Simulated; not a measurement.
# How the atoms sit in Na₂Ga₂GeS₆

Na₂Ga₂GeS₆ in the orthorhombic space group Fdd2, a = 12.532 Å, b = 22.446 Å and c = 7.305 Å. This is the relaxed structure, by PBEsol.

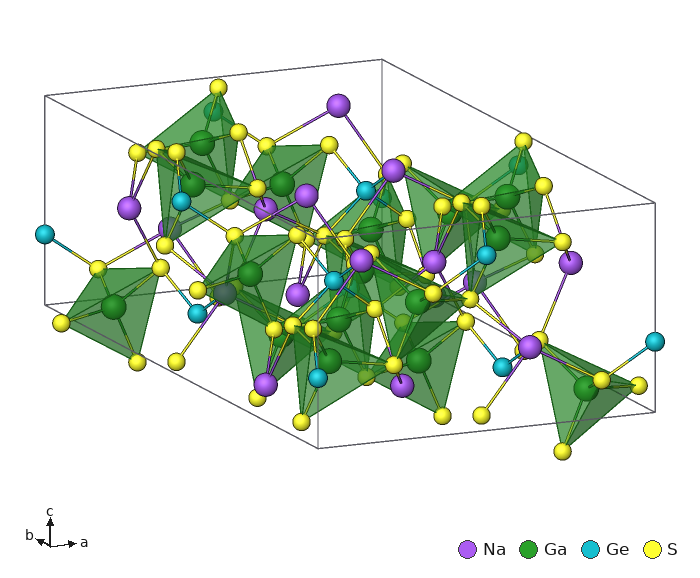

The Ga atoms sit inside the shaded polyhedra. The frame is the conventional cell. Atoms beyond the cell are drawn where they complete the neighbours of those inside.

Each Na has four S neighbours, 2.80–2.90 Å away. Each Ga has four S neighbours, 2.25–2.31 Å away, at the corners of a distorted tetrahedron. Around each Ge lie four S, at the corners of a tetrahedron, 2.22–2.23 Å away. The GaS₄ tetrahedra share corners with one another. No two GeS₄ tetrahedra have an atom in common. Taken together, the bonds run through the whole crystal in three dimensions.

The conventional cell holds 8 formula units in 2054.8 Å³, which makes a density of 2.91 g/cm³. Whether Na₂Ga₂GeS₆ takes this structure at room conditions isn't tested here.

Measured cost: 11 min on 4 threads of AMD EPYC 7571, shared host (cell relaxation, PBEsol, Na2Ga2GeS6, 22 atoms, k-mesh 5×5×5, cutoff 420 eV).
